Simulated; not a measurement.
# Single-point calculation, with input and output: HF

- system: HF
- method: RKS B2PLYP (frozen core)/def2-TZVPP

The geometry comes from this level: PBE0-D4/def2-TZVP.

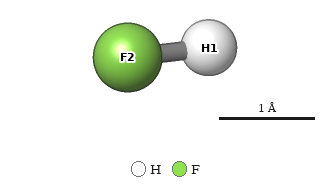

Figure 1. The input geometry (ball-and-stick view, seen at a tilt; atoms are numbered from 1 in the order of the input).

## Input
```yaml
crystal:
  periodic: [false, false, false]
  atoms:
    - {symbol: H, position_ang: [1.386434, -1.117619, 0.919454]}
    - {symbol: F, position_ang: [1.398584, -1.008826, 1.832971]}
basis:
  gaussian: {orbitals: def2-TZVPP}
hamiltonian: {xc: {name: B2PLYP}}
```

Hardware: 8 threads of Intel Xeon @ 2.60GHz, 23 GiB of memory available, shared host.

Launch command:
```bash
dft run in.yaml --threads 8 --pin off --events-out ev --progress --plain --max-ram 19148MiB
```

## What the program printed
```
Functional definition: B2PLYP
  name "B2PLYP"
  cite "Grimme, J. Chem. Phys. 124, 034108 (2006) doi:10.1063/1.2148954"
  cite "Becke, Phys. Rev. A 38, 3098 (1988) doi:10.1103/PhysRevA.38.3098"
  cite "Lee, Yang & Parr, Phys. Rev. B 37, 785 (1988) doi:10.1103/PhysRevB.37.785"
  parameter a = 0.53
  parameter c = 0.27
  exchange = (1 - a)*b88_x + a*exact_x
  correlation = (1 - c)*lyp_c + c*(mp2_os + mp2_ss)
287 factors; integrals over basis functions are off by at most 1.0e-3 eV
mean field evaluation 1: about -2729.5192 eV, gradient 2.9e1 eV
mean field evaluation 2: about -2729.5191 eV, gradient 2.9e1 eV
mean field evaluation 4: about -2730.7242 eV, gradient 7.1e-1 eV
mean field evaluation 8: about -2730.7252 eV, gradient 3.0e-3 eV
mean field -2730.72523271 eV, -100.3523013501 hartree, gradient 1.4e-6 eV, S^2 0.000000; 0 other end points of the search recorded, 0 dependent functions left out
1 core orbitals not correlated: weight in the atoms' cores, before any rotation towards them, 1.000 or more for the frozen orbitals, at most 0.000 for the correlated occupied ones
reference -2730.72528941 eV, -100.3523034339 hartree; 4, 4 occupied and 40, 40 virtual orbitals, 287 factors
second order -8.59405398 eV of doubles, -0.00000000 eV of singles
Total energy: -2733.04568399 eV, -100.4375763617 hartree
```

## Key numbers

```tsv
quantity	value
outcome	converged
total energy	−2733.0457 eV
mean-field energy	−2730.7253 eV
SCF solution under orbital rotations	stable
peak memory	0.59 GiB
```

Time and hardware: the run behind this (2 atoms in its input) took 0.2 s of wall time on 8 threads of Intel Xeon at 2.6 GHz. The machine was shared, and the program was a development build.
